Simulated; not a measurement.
NaLiTi$_{3}$O$_{7}$ (24 atoms in the cell), run with an electronic-structure code.

```
crystal:
  lattice:
    - [0.0, 5.667686, 8.32015]
    - [2.885186, 0.0, 8.32015]
    - [2.885186, 5.667686, 0.0]
  atoms:
    - { symbol: Na, position: [0.630674, 0.369326, 0.630674] }
    - { symbol: Na, position: [0.369326, 0.630674, 0.369326] }
    - { symbol: Li, position: [0.68347, 0.68347, 0.31653] }
    - { symbol: Li, position: [0.31653, 0.31653, 0.68347] }
    - { symbol: Ti, position: [0.75, 0.75, 0.75] }
    - { symbol: Ti, position: [0.25, 0.25, 0.25] }
    - { symbol: Ti, position: [0.98181, 0.235908, 0.764092] }
    - { symbol: Ti, position: [0.235908, 0.98181, 0.01819] }
    - { symbol: Ti, position: [0.01819, 0.764092, 0.235908] }
    - { symbol: Ti, position: [0.764092, 0.01819, 0.98181] }
    - { symbol: O, position: [0.897861, 0.630048, 0.369952] }
    - { symbol: O, position: [0.630048, 0.897861, 0.102139] }
    - { symbol: O, position: [0.102139, 0.369952, 0.630048] }
    - { symbol: O, position: [0.369952, 0.102139, 0.897861] }
    - { symbol: O, position: [0.6316695, 0.6316695, 0.8683305] }
    - { symbol: O, position: [0.1316695, 0.1316695, 0.3683305] }
    - { symbol: O, position: [0.3683305, 0.3683305, 0.1316695] }
    - { symbol: O, position: [0.8683305, 0.8683305, 0.6316695] }
    - { symbol: O, position: [0.8821025, 0.3297145, 0.1178975] }
    - { symbol: O, position: [0.3297145, 0.8821025, 0.6702855] }
    - { symbol: O, position: [0.1178975, 0.6702855, 0.8821025] }
    - { symbol: O, position: [0.6702855, 0.1178975, 0.3297145] }
    - { symbol: O, position: [0.8341675, 0.1658325, 0.8341675] }
    - { symbol: O, position: [0.1658325, 0.8341675, 0.1658325] }
kpoints:
  mp_grid: { grid: [4, 4, 4] }
scf:
  occupations: { method: fermi_dirac, width: 0.02 }
  max_iter: 50
hamiltonian:
  xc: pbe
  pseudopotentials: { kind: paw }
  hubbard: { sites: [{ species: Ti, l: d, u_eff: -5.0 }] }
output:
  forces: true
  stress: true
  populations: true
  efg:
    quadrupole_moments_barn: { Na: 0.104, Li: -0.0401, Ti: 0.247, O: -0.02558 }
    contact_densities: true
```

Run as:
```bash
dft run input.yaml --threads 1 --pin off --max-ram 2560MiB --backend cpu --events-out ev --progress --plain --runs-dir out
```

Q: How does the iteration go?

A: Converged, in 14 iterations. The residual falls almost steadily, with no more than small rises or pauses. The input holds a fault (an enormous or negative U). The SCF closed all the same, which doesn't make the results meaningful for the real system.

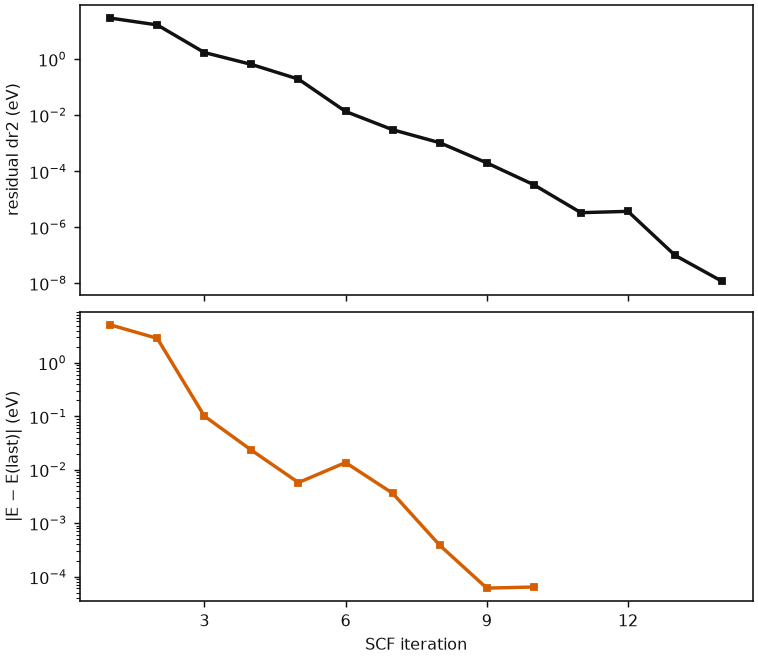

SCF iterations of a calculation: density residual dr2, distance of the Harris–Foulkes energy from its last value. Energy differences below 3 × 10⁻⁶ eV aren't drawn.

Cost: the run behind this (24 atoms in its input) took 32 s on one thread of AMD EPYC 9R45 (Zen 5). The host was shared, and the program was a development build.
